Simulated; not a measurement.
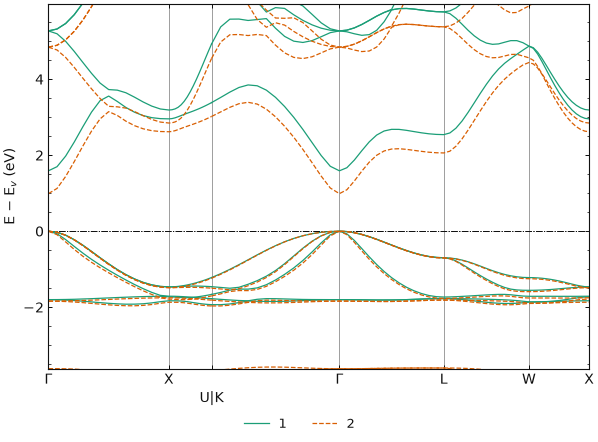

Band structures of CuI, space group F-43m (No. 216), 2 atoms in the cell, by two methods on the same cell. Each is counted from its own valence-band top.

Which curve is which? The methods: PBEsol, r2SCAN.

Answer. 1 is r2SCAN; 2 is PBEsol. r2SCAN gives a gap of 1.59 eV along the path and PBEsol gives a gap of 0.99 eV along the path.

Settings. r2SCAN: DFT r2SCAN, scalar-relativistic, plane waves, PAW, spin-polarised, 8×8×8 k mesh, 500 eV cutoff. PBEsol: DFT PBEsol, scalar-relativistic, plane waves, PAW, no spin polarisation, 8×8×8 k mesh, 420 eV cutoff.

The run may have settled in a state above the lowest, so this need not be the ground state. Some starting moments didn't survive the run. Spin-orbit coupling is left out, which matters for I.

Wall time of the runs with 2 atoms in the input: PBEsol single point, 23 s; r2SCAN single point, 84 s. They ran on one thread of Arm Neoverse V2. Each time covers all that its run computed. The hosts were shared, so the times are rough. The program was a development build.
